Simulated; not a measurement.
# The cluster Li₃H₃+ (doublet): single points with varied inputs

How do the results and run time of the cluster Li₃H₃+ (doublet) respond when the settings are drawn wide?

Computed with an electronic-structure code, Gaussian basis. Level: the settings change from run to run.

### Step 1. The geometry

The structure was relaxed beforehand with PBE0-D4 in a triple-zeta def2 set.

6 atoms, charge 1, spin multiplicity 2.

Atoms are counted from 1 here; the program's logs count them from 0.

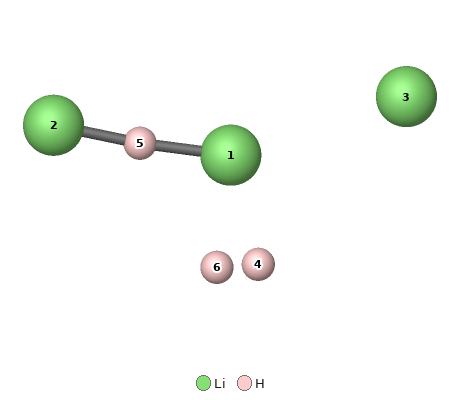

The structure; lithium green, hydrogen pink; atoms are numbered from 1 in the order of the file.

### Step 2. PBEsol/6-31G*

This run has atoms shaken by 0.15 Å, D3(BJ) with three-body dispersion.

The input, in.yaml:

```yaml
crystal:
  periodic: [false, false, false]
  atoms:
    - {symbol: Li, position_ang: [0.428458, 0.540213, 0.105840]}
    - {symbol: Li, position_ang: [-0.314007, -0.338001, 3.068822]}
    - {symbol: Li, position_ang: [1.837029, 2.033518, -2.378695]}
    - {symbol: H, position_ang: [-0.718922, -0.705000, -1.246669]}
    - {symbol: H, position_ang: [0.104907, -0.044315, 1.667926]}
    - {symbol: H, position_ang: [-1.172272, -0.969619, -0.803110]}
basis:
  gaussian: {orbitals: "6-31G*"}
total_charge: 1
magnetization: {spin_polarized: true, initial_magnetization: 1}
hamiltonian: {xc: {name: PBEsol}, dispersion: d3bjatm}
scf: {omitted_lower_state_checks: [starts]}
```

Launch:

```
$ dft run in.yaml --threads 4 --pin off --events-out ev --progress --plain --max-ram 3916MiB
```

What it wrote:

```text
Functional definition: PBEsol
  name "PBEsol"
  cite "Perdew et al., Phys. Rev. Lett. 100, 136406 (2008) doi:10.1103/PhysRevLett.100.136406"
  cite "Perdew, Burke & Ernzerhof, Phys. Rev. Lett. 77, 3865 (1996) doi:10.1103/PhysRevLett.77.3865"
  parent pbesol
  exchange = pbesol_x
  correlation = pbesol_c
these checks for a lower state are left out or cut short: starts
501 factors; their error is unknown
mean field evaluation 1: about -645.1060 eV, gradient 1.6e1 eV
mean field evaluation 2: about -647.0772 eV, gradient 8.4e0 eV
mean field evaluation 4: about -647.9698 eV, gradient 2.3e-1 eV
mean field evaluation 8: about -647.9383 eV, gradient 6.8e-3 eV
mean field -647.93832978 eV, -23.8112944312 hartree, gradient 5.7e-5 eV, S^2 0.750049; 0 other end points of the search recorded, 0 dependent functions left out
reference -647.93840531 eV, -23.8112972066 hartree; 6, 5 occupied and 45, 46 virtual orbitals, 501 factors
Total energy: -647.98401707 eV, -23.8129734079 hartree
Checks for a lower state left out: starts
```

Wall time 0.55 s (4 threads of Arm Neoverse V1, shared host).

⟨S²⟩ 0.750.

### Step 3. wB97/def2-mTZVP

Set apart from the defaults: restricted open-shell orbitals, atoms shaken by 0.03 Å.

The input, in.yaml:

```yaml
crystal:
  periodic: [false, false, false]
  atoms:
    - {symbol: Li, position_ang: [0.300136, 0.355620, -0.061367]}
    - {symbol: Li, position_ang: [-0.213127, -0.551885, 3.144878]}
    - {symbol: Li, position_ang: [1.892140, 2.155060, -2.332598]}
    - {symbol: H, position_ang: [-0.865685, -0.693137, -1.425997]}
    - {symbol: H, position_ang: [-0.037421, -0.149901, 1.575886]}
    - {symbol: H, position_ang: [-1.068848, -1.017231, -0.783541]}
basis:
  gaussian: {orbitals: def2-mTZVP}
total_charge: 1
magnetization: {spin_polarized: false, initial_magnetization: 1}
hamiltonian: {xc: {name: wB97}}
scf: {omitted_lower_state_checks: [starts]}
output: {forces: true}
```

Same command.

What it wrote (excerpt; [...] marks lines left out):

```text
Functional definition: wB97
  name "wB97"
  cite "Chai & Head-Gordon, J. Chem. Phys. 128, 084106 (2008) doi:10.1063/1.2834918"
  cite "Becke, J. Chem. Phys. 107, 8554 (1997) doi:10.1063/1.475007"
[...]
  # The coefficients of nought are those of the uniform gas.
[...]
      + integral(e_c_pw_opposite_spin*poly(b97_u_opposite, 1, cos1, cos2, cos3, cos4))
[...]
420 factors; their error is unknown
210 factors; integrals over basis functions are off by at most 4.0e-5 eV
[...]
mean field -655.80439500 eV, -24.1003669960 hartree, gradient 1.5e-5 eV, S^2 0.750000; 0 other end points of the search recorded, 0 dependent functions left out
[...]
reference -655.80439276 eV, -24.1003669139 hartree; 6, 5 occupied and 27, 28 virtual orbitals, 420 factors
Total energy: -655.80439276 eV, -24.1003669139 hartree
Atom 0 at     0.300136     0.355620    -0.061367 Å, force     0.119168     0.113487     0.128503 eV/Å
Atom 1 at    -0.213127    -0.551885     3.144878 Å, force    -0.017945    -0.019363     0.072989 eV/Å
Atom 2 at     1.892140     2.155060    -2.332598 Å, force    -0.045138    -0.050131     0.078435 eV/Å
Atom 3 at    -0.865685    -0.693137    -1.425997 Å, force    -0.055447    -0.065820    -0.002127 eV/Å
Atom 4 at    -0.037421    -0.149901     1.575886 Å, force     0.042943     0.052698    -0.240210 eV/Å
Atom 5 at    -1.068848    -1.017231    -0.783541 Å, force    -0.043581    -0.030870    -0.037589 eV/Å
Dipole moment:     0.310515     0.225694     0.476482 e Å
Checks for a lower state left out: starts
```

Wall time 1.8 s (4 threads of Arm Neoverse V1, shared host).

Largest force 0.250 eV/Å.

### Step 4. revPBE/6-31G*

Set apart from the defaults: restricted open-shell orbitals, atoms shaken by 0.08 Å.

The input, in.yaml:

```yaml
crystal:
  periodic: [false, false, false]
  atoms:
    - {symbol: Li, position_ang: [0.290022, 0.463233, 0.016710]}
    - {symbol: Li, position_ang: [-0.113298, -0.536534, 3.082826]}
    - {symbol: Li, position_ang: [2.082201, 2.200354, -2.335933]}
    - {symbol: H, position_ang: [-0.807693, -0.700917, -1.405734]}
    - {symbol: H, position_ang: [-0.138547, -0.270806, 1.473503]}
    - {symbol: H, position_ang: [-1.071667, -1.048131, -0.841682]}
basis:
  gaussian: {orbitals: "6-31G*"}
total_charge: 1
magnetization: {spin_polarized: false, initial_magnetization: 1}
hamiltonian: {xc: {name: revPBE}}
scf: {omitted_lower_state_checks: [starts]}
```

Same command.

What it wrote:

```text
Functional definition: revPBE
  name "revPBE"
  cite "Zhang & Yang, Phys. Rev. Lett. 80, 890 (1998) doi:10.1103/PhysRevLett.80.890"
  cite "Perdew, Burke & Ernzerhof, Phys. Rev. Lett. 77, 3865 (1996) doi:10.1103/PhysRevLett.77.3865"
  parameter kappa = 1.245
  parameter beta = 0.06672455060314922
  exchange = pbe_x(kappa = kappa, mu = beta*pi^2/3)
  correlation = pbe_c(beta = beta)
these checks for a lower state are left out or cut short: starts
501 factors; their error is unknown
mean field evaluation 1: about -653.2553 eV, gradient 2.1e1 eV
mean field evaluation 2: about -654.1724 eV, gradient 1.5e1 eV
mean field evaluation 4: about -656.3683 eV, gradient 5.0e-1 eV
mean field evaluation 8: about -656.3383 eV, gradient 6.0e-3 eV
mean field evaluation 16: about -656.3383 eV, gradient 3.3e-6 eV
mean field -656.33833919 eV, -24.1199890831 hartree, gradient 3.3e-6 eV, S^2 0.750000; 0 other end points of the search recorded, 0 dependent functions left out
reference -656.33843542 eV, -24.1199926196 hartree; 6, 5 occupied and 45, 46 virtual orbitals, 501 factors
Total energy: -656.33843542 eV, -24.1199926196 hartree
Checks for a lower state left out: starts
```

It took 0.55 s on 4 threads of Arm Neoverse V1, shared host.

### Step 5. r2SCAN0/def2-TZVP

Set apart from the defaults: atoms shaken by 0.03 Å, finite nuclei.

The input, in.yaml:

```yaml
crystal:
  periodic: [false, false, false]
  atoms:
    - {symbol: Li, position_ang: [0.293071, 0.319431, -0.062689]}
    - {symbol: Li, position_ang: [-0.309770, -0.543279, 3.048018]}
    - {symbol: Li, position_ang: [1.858975, 2.162734, -2.371885]}
    - {symbol: H, position_ang: [-0.824382, -0.731557, -1.395680]}
    - {symbol: H, position_ang: [0.027383, -0.169087, 1.569115]}
    - {symbol: H, position_ang: [-1.105844, -1.035579, -0.749026]}
basis:
  gaussian: {orbitals: def2-TZVP, nuclear_model: gaussian}
total_charge: 1
magnetization: {spin_polarized: true, initial_magnetization: 1}
hamiltonian: {xc: {name: r2SCAN0}}
scf: {omitted_lower_state_checks: [starts]}
```

Launched as before.

What it wrote (excerpt; [...] marks lines left out):

```text
Functional definition: r2SCAN0
  name "r2SCAN0"
  cite "Bursch, Neugebauer, Ehlert & Grimme, J. Chem. Phys. 156, 134105 (2022) doi:10.1063/5.0086040"
  cite "Furness, Kaplan, Ning, Perdew & Sun, J. Phys. Chem. Lett. 11, 8208 (2020) doi:10.1021/acs.jpclett.0c02405"
  cite "Furness, Kaplan, Ning, Perdew & Sun, J. Phys. Chem. Lett. 11, 9248 (2020) doi:10.1021/acs.jpclett.0c03077"
  parent r2scan
[...]
519 factors; their error is unknown
[...]
mean field -656.16864536 eV, -24.1137529501 hartree, gradient 4.6e-5 eV, S^2 0.750072; 0 other end points of the search recorded, 0 dependent functions left out
reference -656.16868505 eV, -24.1137544084 hartree; 6, 5 occupied and 54, 55 virtual orbitals, 519 factors
Total energy: -656.16868505 eV, -24.1137544084 hartree
Checks for a lower state left out: starts
```

Wall time 1.2 s (4 threads of Arm Neoverse V1, shared host).

⟨S²⟩ 0.750.

### Step 6. The runs in one table

| level | charge | multiplicity | geometry | functions | energy (eV) | time |
| --- | --- | --- | --- | --- | --- | --- |
| PBEsol/6-31G* | 1 | 2 | shaken | 51 | -647.984 | 0.55 s |
| wB97/def2-mTZVP | 1 | 2 | shaken | 33 | -655.804 | 1.8 s |
| revPBE/6-31G* | 1 | 2 | shaken | 51 | -656.338 | 0.55 s |
| r2SCAN0/def2-TZVP | 1 | 2 | shaken | 60 | -656.169 | 1.2 s |

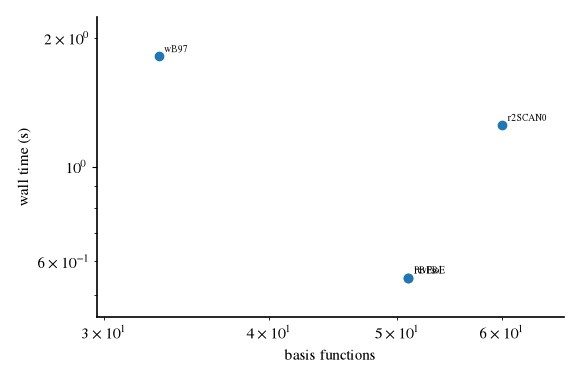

Wall time against the number of basis functions (shared host).

### Step 7. Outcome

| quantity | value |
| --- | --- |
| runs | 4 |
| quickest | PBEsol/6-31G*, 0.55 s |
| slowest | wB97/def2-mTZVP, 1.8 s |

**Reading.** The runs differ in state or geometry as well as level, so their energies can't be set against each other. Run time spans a factor of 3, from PBEsol/6-31G* to wB97/def2-mTZVP. The jobs differ in tasks and options as well as level.
